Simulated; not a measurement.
# Zn_Al (−1) in a 72-atom cell of AlN (P6_3mc), part 2 of 2

One charge state (−1) of a substitutional impurity in AlN (P6_3mc), run in a cell of 72 host atoms with 1 Al taken out and 1 Zn put in.

Plane-wave PAW DFT, r2SCAN; relaxation and single points of a defect supercell at fixed charge in a uniform background.

So far: The structure; Geometry, r2SCAN.

**3. Single point**

Level of this step: plane-wave PAW DFT, r2SCAN; single point of a charged defect supercell on the structure relaxed with r2SCAN; PAW set soft_1.

Defect states can disperse in a cell of this size, so the energy is taken again at a 2×2×2 shifted mesh, on the relaxed structure. This run also reports how far each state near the gap is spread.

The sampling is now a 2×2×2 shifted mesh.

Contents of qm1.point/input.yaml:

```yaml
crystal:
  checkpoint: "../qm1.relax.run"
  host: checkpoint
total_charge: -1
basis:
  ecutwfc: 500
  xc_grid: 2
hamiltonian:
  xc: r2scan
  pseudopotentials: { kind: paw, paw: { folder: soft_1 } }
kpoints:
  mp_grid: { grid: [2, 2, 2], shift: [0.5, 0.5, 0.5] }
scf:
  occupations: { method: fermi_dirac, width: 0.01 }
  max_iter: 100
output:
  forces: true
  eigenvalues: true
  charged_corrections:
    epsilon: [4.49, 4.49, 4.72]
    static_epsilon: [8.15, 8.15, 9.65]
    defect_position: [0.444444, 0.555556, 0.499602]
  eigenstates: { localisation: true }
  populations: true
  band_densities: [{ bands: [v1, v1] }, { bands: [c1, c1] }]
  write_density: true
  write_potential: true
  volumetric_format: npy
checkpoint:
  read: "../qm1.relax.run"
  write: "../qm1.point.run"
  compress: false
  write_wavefunctions: false
  write_every: 100000
```

Run with:

```
dft run input.yaml --threads 4 --pin off --max-ram 7536MiB --backend cpu --events-out ev --progress --plain --runs-dir out
```

Numbers of over 12 decimals in the logs are rounded to 6 here.

The program printed:

```text
[...]
crystal.checkpoint: the structure is that of <dir>, a `relax` run, at its step 5: its result, under r2scan at a charge of -1 e; 72 atoms read, 0 with a starting moment; crystal.structure_sha256 for this input is
[...]
Crystal: 72 atoms, lattice volume = 748.907 Å³
Basis set: ecut = 500 eV, 18913 PW (Γ), exchange–correlation on 144×144×150 points (8 copies of the dense FFT grid, shifted against one another)
Bands: 221, of which v1, the nominal top of the filled ones, is band 149 counted from 1 (148 counted from 0)
Symmetry: 1 space group operations
[...]
k-points: 4 of 8 (time reversal used)
[...]
Stability of the state it starts from, as read at its close in the unpolarized treatment: not read negative (Ritz values of 1 − χ₀K, real part plus size of imaginary part, from 1.1 to 1.7, by its mixing steps under no symmetry)
[...]
SCF iter   7: F=-36198.572085 eV  HF=-36198.572085 eV  |F-HF|=2.46e-8  |Δ(HF+E_count)|=   1.24e-7  Δρ=2.69e-6  dr2=3.13e-8  dr2_τ=1.97e-9  ethr=3.36e-11  ⟨swp⟩=12.8  Hψ=6073  notcnv=0
SCF 1 converged in 7 iterations: F = -36198.572085 eV  dr2 = 3.13e-8
[...]
SCF converged after 7 iterations
Free energy (F): -36198.572085 eV
[...]
Internal energy: -36198.572085 eV  (E = F + TS)
E sigma→0 (E₀):  -36198.572085 eV
Fermi energy:    9.918180 eV
[...]
--- Forces (eV/Å), atoms counted from 1 ---
  atom   1  Al     0.02551974    -0.01947270    -0.02849396
  atom   2  Al    -0.03395143     0.00711156    -0.02223070
  [... 6 atoms left out ...]
  atom   9  Al     0.02219994    -0.01481952    -0.01725625
  [... 1 atom left out ...]
  atom  11  N      0.01332184     0.00504713     0.00024395
  [... 21 atoms left out ...]
  atom  33  Al     0.03005939    -0.01889062    -0.02026173
  atom  34  Zn     0.00194449    -0.00716757    -0.00029213
  atom  35  N      0.06552343    -0.03740222     0.01803475
  [... 1 atom left out ...]
  atom  37  Al     0.02633331    -0.01600110    -0.02000908
  [... 2 atoms left out ...]
  atom  40  N     -0.04593889     0.03186073     0.05796480
  atom  41  Al     0.02344089    -0.01170853    -0.01996128
  [... 1 atom left out ...]
  atom  43  N      0.00293695    -0.00719017    -0.00164166
  [... 1 atom left out ...]
  atom  45  Al     0.02812793    -0.02310243    -0.02117055
  [... 27 atoms left out ...]
  max |Σ_I F_I| component: 1.24e-2 eV/Å
[...]
F Makov-Payne    = n/a  (the rows are of the electrons' constant alone; dft place-levels tells what screens the charge)
[...]
--- Band table (eV) ---
[...]
[... further k-points left out ...]
--- Löwdin populations: 72 sites ---
  site symbol       q [e]
     0     Al      1.8744
     1     Al      1.8906
  [... 6 atoms left out ...]
     8     Al      1.8905
  [... 1 atom left out ...]
    10      N      6.1863
  [... 21 atoms left out ...]
    32     Al      1.8905
    33     Zn     10.4686
    34      N      6.1863
  [... 1 atom left out ...]
    36     Al      1.8902
  [... 2 atoms left out ...]
    39      N      6.1818
    40     Al      1.8905
  [... 1 atom left out ...]
    42      N      6.1864
  [... 1 atom left out ...]
    44     Al      1.8906
  [... 27 atoms left out ...]
  spilling = 0.008658 (of n_electrons = 298.000000)
--- Band densities, each state counted as filled ---
  window                                       electrons  max residual (eV)  cut levels
  bands: [v1, v1]                               2.000000            7.2e-10           0
  bands: [c1, c1]                               2.000000             1.4e-4           0
```

The job ended after 83 s (4 threads of Arm Neoverse V1, shared host; peak memory 4 GiB; 5.5 min of CPU time).

Under r2SCAN at a 2×2×2 shifted mesh the largest force component on this structure is 0.07 eV/Å.

States next to the filling edge at the first k-point, on the run's own zero (eigenstates.tsv). The participation number counts the atoms that a state is spread over, of 72; bands count from 0.

```csv
spin,band,energy (eV),occupation,participation,largest share on,share
both,143,6.525,2.00,26.8,N36,0.12
both,144,6.583,2.00,39.5,N48,0.05
both,145,6.638,2.00,39.9,N11,0.06
both,146,6.963,2.00,9.8,N11,0.20
both,147,7.246,2.00,8.7,N35,0.22
both,148,7.284,2.00,7.9,N40,0.29
both,149,12.900,0.00,66.9,Al22,0.02
both,150,12.928,0.00,66.4,Al70,0.03
both,151,13.051,0.00,69.1,N23,0.02
both,152,13.165,0.00,63.0,Al22,0.03
both,153,13.230,0.00,61.7,Al57,0.03
```

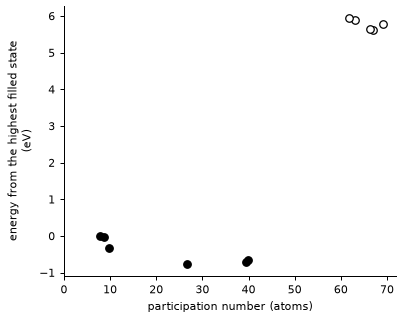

States next to the filling edge at the first k-point: energy against spread. Filled marks are occupied, open marks empty.

Under r2SCAN at the first k-point of a 2×2×2 shifted mesh, the highest filled state is spread over 8 of 72 atoms, and the lowest empty one, 5.62 eV above it, is spread over 67 of 72 atoms.

Löwdin populations of the atoms near the centre, and their excess over far atoms of the same element, which can also hold differences between inequivalent host sites (the log counts sites from 0):

```csv
atom,distance from the centre (Å),electrons,excess
Zn34,0.02,10.469,-
N35,1.99,6.186,0.110
N43,2.00,6.186,0.110
N11,2.01,6.186,0.110
N40,2.04,6.182,0.105
Al33,3.06,1.890,0.018
Al41,3.06,1.890,0.018
Al9,3.06,1.890,0.018
```

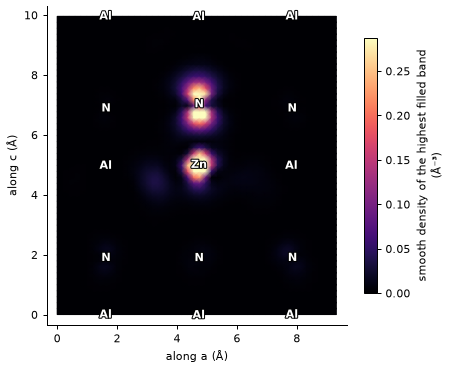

Smooth density of the highest filled band in the ac plane at fractional y = 0.556, through the centre, with atoms of Al and N and Zn within 0.45 Å of it.

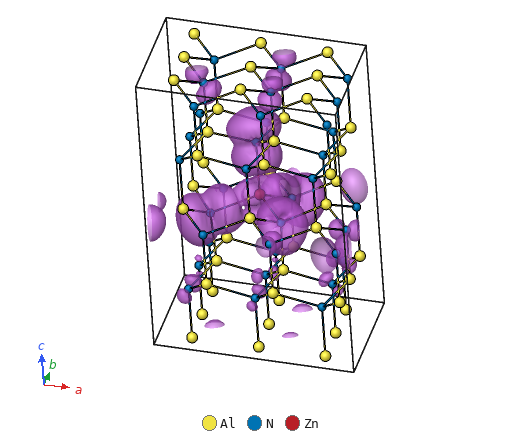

Surface of smooth density of the highest filled band = 0.013 Å⁻³, which holds about 70 % of the integral of its size.

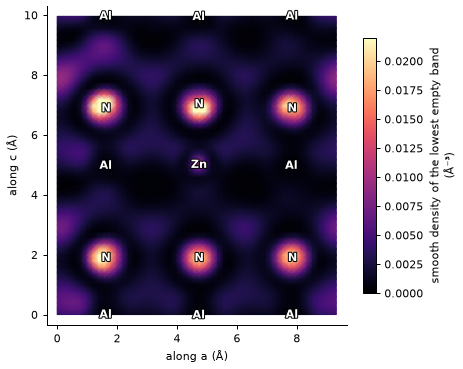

Smooth density of the lowest empty band in the ac plane at fractional y = 0.556, through the centre, with atoms of Al and N and Zn within 0.45 Å of it.

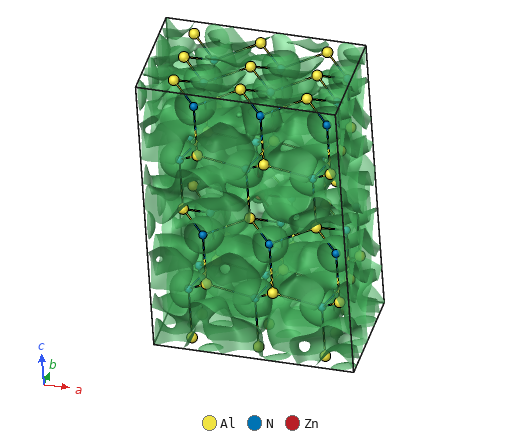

Surface of smooth density of the lowest empty band = 0.0024 Å⁻³, which holds about 70 % of the integral of its size.

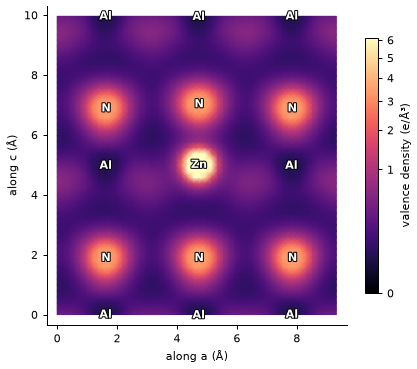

Valence density in the ac plane at fractional y = 0.556, through the centre, with atoms of Al and N and Zn within 0.45 Å of it. It is the smooth field of the valence electrons, not physical close to the nuclei. The colour scale is stretched toward low values.

From the caveats of place-levels on the r2SCAN run of this state at a 2×2×2 shifted mesh, each cut to its opening words:

- charge −1: it parts from the run at its places by a charge that spreads by about 1.6 Å along one vector (1.4 Å or more is wide), by its potential at epsilon [4.49, 4.49, [...]

**4. Results**

| Quantity | Value |
| --- | --- |
| charge | −1 |
| total moment | none, the run has no spin polarisation |
| energy gained in the first finished relaxation of this state as set up | 3.14 eV, from the randomly displaced start |
| largest displacement from the ideal sites | 0.14 Å |
| neighbours of Zn34 | N 2.00, N 2.01, N 2.01, N 2.02, Al 3.06, Al 3.06, Al 3.06, Al 3.08, Al 3.08, Al 3.08, Al 3.10, Al 3.10, Al 3.10, Al 3.10 Å |
| move of Zn34 off its site | 0.02 Å |
| highest filled state at the first k-point | spread over 8 of 72 atoms |
| lowest empty state at the first k-point | 5.62 eV above it, spread over 67 of 72 atoms |

**Reading.** At charge −1 the cell relaxes by 3.14 eV from its start (a figure that depends in part on that start) in its first finished relaxation; after the last one (r2SCAN) atoms stand up to 0.14 Å from the ideal sites; at the first k-point the highest filled state is spread over 8 of 72 atoms and the lowest empty one lies 5.62 eV above it. place-levels (r2SCAN) holds charge −1 at 0 μB, and puts (0/−1) at 0.57 eV above the valence top, with a gap of 4.88 eV. The energy fell by 3.142 eV from the randomly displaced start; against the sites as typed, N40 ends farthest off, by 0.14 Å, once the mean shift is taken out. Against a neutral run at the same places, place-levels reads the difference in charge as wide (1.56 Å where it is widest against the cell, wide from 1.40 Å); the carrier so read can be that of either run. Limits: r2SCAN makes the gap too small and tends to spread out bound carriers.

[Logs are printed without paths, hosts, clocks, repeated set-up lines and the standing remarks that a program may print on its own settings, such as how far it seeks lower states.]

[Hosts, paths, dates, database ids (printed as entryN), source tags and the programs' standing remarks are cut or masked in the printed files.]

[A defect's name tells the site on which it was built; relaxed atoms can leave that site.]

[For some hosts the program warned that the k-mesh of the response run may be too coarse for force constants and the static dielectric constant; such warnings are not shown here.]
